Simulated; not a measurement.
Run report: SiO2, single-point calculation

- system: SiO2 (P3₁21, 9 atoms in the cell)
- method: DFT r2SCAN, scalar-relativistic, plane waves, PAW, no spin polarisation

The structure derives from a Materials Project entry.

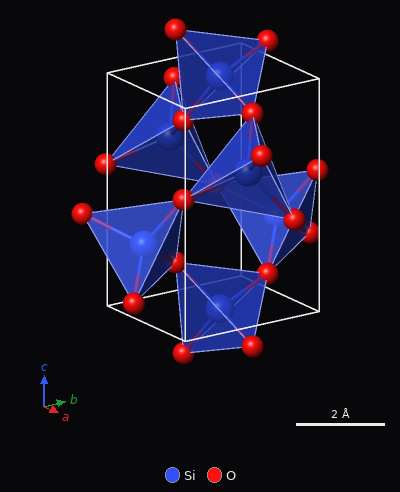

**Figure 1.** The input geometry (polyhedral view of the cell of the calculation, seen slightly off an axis; polyhedra are completed across the faces of the cell). An atom can appear more than once, as a periodic image.

### The input
```yaml
crystal:
  lattice:
    - [4.9149661767, 0.0, 0.0]
    - [-2.4574830884, 4.2564855678, 0.0]
    - [0.0, 0.0, 5.43130114]
  atoms:
    - { symbol: Si, position: [0.53108859, 0.53108859, 0.0] }
    - { symbol: Si, position: [0.0, 0.46891141, 0.66666667] }
    - { symbol: Si, position: [0.46891141, 0.0, 0.33333333] }
    - { symbol: O, position: [0.26922311, 0.41339429, 0.78489098] }
    - { symbol: O, position: [0.58660571, 0.85582882, 0.11822431] }
    - { symbol: O, position: [0.14417118, 0.73077689, 0.45155765] }
    - { symbol: O, position: [0.41339429, 0.26922311, 0.21510902] }
    - { symbol: O, position: [0.73077689, 0.14417118, 0.54844235] }
    - { symbol: O, position: [0.85582882, 0.58660571, 0.88177569] }
basis:
  ecutwfc: 500
kpoints:
  mp_grid: { grid: [6, 6, 4] }
hamiltonian:
  xc: r2scan
scf:
  occupations: { method: gaussian, width: 0.1 }
output:
  forces: true
  stress: true
  eigenvalues: true
```

Machine: 2 threads of Arm Neoverse V2, 24 GiB of memory available, shared host.

Command:
```bash
dft run input.yaml --threads 2 --pin off --max-ram 5120MiB --backend cpu --events-out ev --progress --plain --runs-dir out
```

### What the program printed
```
Engine: dft, aarch64-unknown-linux-gnu
Pseudopotentials: kind: paw
Pseudopotential: Si, paw, valence charge 4, recommended cutoff 500 eV (meta_gga), Si.paw
Pseudopotential: O, paw, valence charge 6, recommended cutoff 500 eV (meta_gga), O.paw
Functional definition: r2SCAN
  parameter k0 = 0.174
  parameter k1 = 0.065
  parameter a1 = 4.9479
  exchange = r2scan_x(k0 = k0, k1 = k1, a1 = a1)
  correlation = r2scan_c
Crystal: 9 atoms, lattice volume = 113.625 Å³
Basis set: ecut = 500 eV, 2869 PW (Γ), exchange–correlation on 144×144×160 points (64 copies of the dense FFT grid, shifted against one another)
Bands: 33, of which v1, the nominal top of the filled ones, is band 24 counted from 1 (23 counted from 0)
Symmetry: 6 space group operations
Space group: P3121 (ITA 152), of the structure as read, at distance tolerance 4.8e-5 Å
k-points: 24 of 144 (time reversal used)
Non-local potential: Si, projectors of the file, l = 0: 2, l = 1: 2, l = 2: 2
Non-local potential: O, projectors of the file, l = 0: 2, l = 1: 2, l = 2: 1
PAW form: soft (Blöchl's): semilocal exchange-correlation on the pseudo side does not see the compensation charge
PAW frozen core: Si, regenerated for the run's functional (the file was generated under x = pbe(κ = 0.804, μ = 0.2195149727645171), c = pbe(β = 0.06672455060314922))
PAW frozen core: O, regenerated for the run's functional (the file was generated under x = pbe(κ = 0.804, μ = 0.2195149727645171), c = pbe(β = 0.06672455060314922))
PAW one-centre angular grid: Si, 302 points (default); XC on 160 Gauss nodes
PAW one-centre angular grid: O, 302 points (default); XC on 160 Gauss nodes
Initial density: superposition of atomic densities (neutral atoms: chi_scale 0, normalization atom), corrected by the library's trained network
Initial wavefunctions: pseudopotential atomic-orbital guess
Functional: x = r2scan, c = r2scan; τ floored in thin density (d = 2e-4 eV/Å³)
SCF iter   1: F=—  HF=-5340.040149 eV  |F-HF|=—  |Δ(HF+E_count)|=         —  Δρ=6.88e-3  dr2=5.40e-2  dr2_τ=7.86e-1  ethr=1.77e-3  ⟨swp⟩=6.7  Hψ=4442  notcnv=0  defer=7
preconditioner: auto → Resta (q_TF=auto, 2.363 Å⁻¹)  ε∞=2.8  [insulator: Δε(μ)=6.629 eV  Ē_g=18.193 eV  σ=0.100 eV  W_gap=1.00  n_scr=22 (ndim 8)  ℏωp=24.1 eV  f_vac=0.112  D(μ)=0.00/eV (n_scr^D=0)  ε∞_Penn≈2.8]
SCF iter   2: F=—  HF=-5340.292791 eV  |F-HF|=—  |Δ(HF+E_count)|=   2.53e-1  Δρ=4.70e-3  dr2=1.83e-2  dr2_τ=1.12e-3  ethr=1.13e-4  ⟨swp⟩=2.3  Hψ=1716  notcnv=0  defer=72
SCF iter   3: F=—  HF=-5340.289686 eV  |F-HF|=—  |Δ(HF+E_count)|=   3.11e-3  Δρ=5.13e-4  dr2=9.38e-5  dr2_τ=1.35e-4  ethr=3.82e-5  ⟨swp⟩=3.0  Hψ=1440  notcnv=0  defer=48
automatic band count: iteration 3 solves 32 bands in place of 33: the levels show a gap, and the empty bands left out lie too high to hold charge; the band table lists the bands solved (type scf.n_extra_bands for more)
SCF iter   4: F=—  HF=-5340.289800 eV  |F-HF|=—  |Δ(HF+E_count)|=   1.14e-4  Δρ=1.84e-4  dr2=1.63e-5  dr2_τ=1.63e-6  ethr=1.95e-7  ⟨swp⟩=2.0  Hψ=1296  notcnv=0  defer=48
SCF iter   5: F=—  HF=-5340.289807 eV  |F-HF|=—  |Δ(HF+E_count)|=   7.72e-6  Δρ=5.69e-5  dr2=3.54e-6  dr2_τ=1.87e-7  ethr=3.40e-8  ⟨swp⟩=2.0  Hψ=1152  notcnv=0  defer=48
SCF iter   6: F=—  HF=-5340.289808 eV  |F-HF|=—  |Δ(HF+E_count)|=   7.52e-7  Δρ=1.90e-5  dr2=4.40e-7  dr2_τ=9.37e-9  ethr=7.38e-9  ⟨swp⟩=3.0  Hψ=1437  notcnv=0  defer=48
SCF iter   7: F=-5340.289808 eV  HF=-5340.289808 eV  |F-HF|=3.38e-9  |Δ(HF+E_count)|=   1.46e-7  Δρ=1.76e-6  dr2=4.36e-9  dr2_τ=2.70e-10  ethr=2.08e-10  ⟨swp⟩=11.2  Hψ=3658  notcnv=0
SCF 1 converged in 7 iterations: F = -5340.289808 eV  dr2 = 4.36e-9
  greatest PAW one-centre occupation: 0.870 electrons in one spin orbital (limit 2), on the O atom at site 8 (counted from 0), in its partial waves of l = 0
SCF converged after 7 iterations
Free energy (F): -5340.289808 eV
Harris-Foulkes:  -5340.289808 eV  (|F-HF|=3.38e-9)
Internal energy: -5340.289808 eV  (E = F + TS)
E sigma→0 (E₀):  -5340.289808 eV
Fermi energy:    5.336729 eV
--- Per-component energies (eV) ---
  E_band       = -242.100170
  E_kinetic    = 1215.443933
  E_local      = -2955.519168  (includes V_loc(G=0)·N_el)
  E_nonlocal   = 353.933240
  E_hartree    = 1063.684187
  E_xc         = -600.437427
  E_vxc        = -794.685437  (∫ρ·V_xc dr)
  E_paw        = -2525.598579  (= ΣΔE_a)
  E_vpaw       = -238.544049  (= ΣTr[D̂ρ^β])
  E_aug_tail   = 0.006485  (compensation charges beyond the density's cutoff)
  E_vtau       = 49.896172  (kinetic-family band-sum trace: ∫τ·v_τ [+ j·A + Jᵃ·Aᵃ] dr)
  E_ewald      = -1891.381536
  E_core_change = -0.420944  (= ΣΔE_core)
  E_smearing   = -0.000000  (= −TS)
  E_closure    = -0.000000  (closes the sum)
  Σ components = -5340.289808   (vs F -5340.289808, Δ=0.00e0)
--- Forces (eV/Å), atoms counted from 1 ---
  atom   1  Si    -0.00145964    -0.00252817     0.00000000
  atom   2  Si    -0.00145964     0.00252817    -0.00000000
  atom   3  Si     0.00291928     0.00000000     0.00000000
  atom   4  O     -0.00572414    -0.01416000    -0.00967929
  atom   5  O      0.01512499     0.00212275    -0.00967929
  atom   6  O     -0.00940086     0.01203725    -0.00967929
  atom   7  O     -0.00940086    -0.01203725     0.00967929
  atom   8  O      0.01512499    -0.00212275     0.00967929
  atom   9  O     -0.00572414     0.01416000     0.00967929
  max |Σ_I F_I| component: 3.21e-17 eV/Å
--- Stress (GPa, compression-positive) ---
        0.121660       0.000000      -0.000000
        0.000000       0.121660       0.000000
       -0.000000       0.000000      -0.194676
  P = ⅓ Tr σ = 0.0162 GPa (0.162 kbar)
--- Band table (eV; the first three rows and the last of 24) ---
  k-point 0: bands = ["-18.3285", "-16.8304", "-16.8304", "-16.1980", "-16.1718", "-16.1718", "-6.2505", "-6.2505", "-3.4389", "-3.3866", "-3.2223", "-3.2223", "-0.9330", "-0.9330", "-0.6863", "-0.4316", "0.5499", "0.5499", "0.5740", "1.0178", "1.0178", "1.3371", "1.7352", "1.7352", "8.6366", "12.1244", "12.1244", "12.6399", "12.6399", "13.9533", "14.6330", "15.2259"]
  k-point 1: bands = ["-18.2078", "-17.3714", "-16.3959", "-16.1973", "-16.1864", "-16.1556", "-7.0326", "-5.2216", "-3.6660", "-3.5065", "-3.4579", "-2.8446", "-0.9982", "-0.7103", "-0.6061", "-0.2395", "0.2718", "0.4303", "0.5363", "0.5395", "0.9607", "1.4900", "1.8153", "1.9391", "9.2449", "11.9707", "12.0111", "12.0614", "13.1467", "13.7342", "14.2130", "15.1279"]
  k-point 2: bands = ["-17.8672", "-17.8672", "-16.2262", "-16.1943", "-16.1943", "-16.1483", "-7.3254", "-4.2671", "-4.2671", "-3.5851", "-3.5851", "-2.6405", "-0.7036", "-0.7036", "-0.6441", "0.0169", "0.0169", "0.2078", "0.2078", "0.5151", "0.8321", "1.8116", "1.8116", "1.9451", "10.6368", "10.6368", "11.7871", "12.6489", "12.6489", "13.5608", "14.5989", "14.5989"]
  k-point 23: bands = ["-17.7466", "-17.1229", "-17.1229", "-16.2891", "-16.2302", "-16.2302", "-5.7048", "-5.7048", "-4.5528", "-3.1212", "-3.1212", "-2.9796", "-1.2658", "-0.7934", "-0.7934", "0.0629", "0.0629", "0.0867", "1.0559", "1.0930", "1.0930", "1.2701", "1.4577", "1.4577", "11.9619", "12.5631", "12.5631", "12.9336", "12.9336", "12.9785", "13.8903", "13.8903"]
```

### Key numbers

| quantity | value |
| --- | --- |
| outcome | converged |
| space group (tolerance 0.01 Å) | P3₁21 (152) |
| electrons treated | 48 |
| free energy | −5340.2898 eV |
| Fermi energy | 5.337 eV |
| gap on the k-point mesh | 6.60 eV |
| pressure | 0.02 GPa |
| largest force (length of the vector) | 0.018 eV/Å |
| wall time | 9.2 s (CPU time 18 s) |
| peak memory | 0.53 GiB |
